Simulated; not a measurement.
Run report: H2O, single-point calculation

- system: H2O
- method: RKS PBE-D4/def2-TZVPP

The geometry comes from this level: PBE0-D4/def2-TZVP.

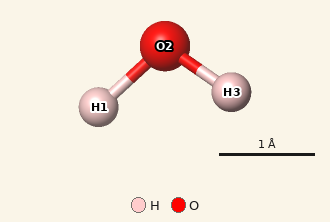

**Figure 1.** The structure (ball-and-stick view, seen at a tilt; atoms are numbered from 1 in the order of the input).

## Summary

```csv
quantity,value
outcome,converged
total energy,−2078.4129 eV
mean-field energy,−2078.4076 eV
dispersion energy,−0.0053 eV
SCF solution under orbital rotations,stable
hardware,"8 threads of Intel Xeon @ 2.50GHz, 180 GiB of memory available, shared host"
peak memory,0.62 GiB
```

## The input
```yaml
crystal:
  periodic: [false, false, false]
  atoms:
    - {symbol: H, position_ang: [1.669417, -0.224156, -1.071325]}
    - {symbol: O, position_ang: [1.453414, 0.693769, -1.248953]}
    - {symbol: H, position_ang: [1.637075, 0.816817, -2.182721]}
basis:
  gaussian: {orbitals: def2-TZVPP}
hamiltonian: {xc: pbe, dispersion: d4}
```

Command:
```bash
dft run in.yaml --threads 8 --pin off --events-out ev --progress --plain --max-ram 19148MiB
```

## Log
```
Functional definition: PBE
  name "PBE"
  cite "Perdew, Burke & Ernzerhof, Phys. Rev. Lett. 77, 3865 (1996) doi:10.1103/PhysRevLett.77.3865"
  parent pbe
  parameter kappa = 0.804
  parameter beta = 0.06672455060314922
  exchange = pbe_x(kappa = kappa, mu = beta*pi^2/3)
  correlation = pbe_c(beta = beta)
269 factors; their error is unknown
mean field evaluation 1: about -2072.9306 eV, gradient 5.9e1 eV
mean field evaluation 2: about -2055.2602 eV, gradient 1.1e2 eV
mean field evaluation 4: about -2078.4074 eV, gradient 7.8e-1 eV
mean field evaluation 8: about -2078.4075 eV, gradient 1.8e-1 eV
mean field -2078.40757203 eV, -76.3800694768 hartree, gradient 4.4e-5 eV, S^2 0.000000; 0 other end points of the search recorded, 0 dependent functions left out
reference -2078.40759250 eV, -76.3800702292 hartree; 5, 5 occupied and 54, 54 virtual orbitals, 269 factors
Total energy: -2078.41290957 eV, -76.3802656278 hartree
```

The PBE-D4/def2-TZVPP run behind this (3 atoms in its input) took 0.46 s (wall time) on 8 threads of Intel Xeon at 2.5 GHz. The machine was shared with other jobs. The program was a development build.
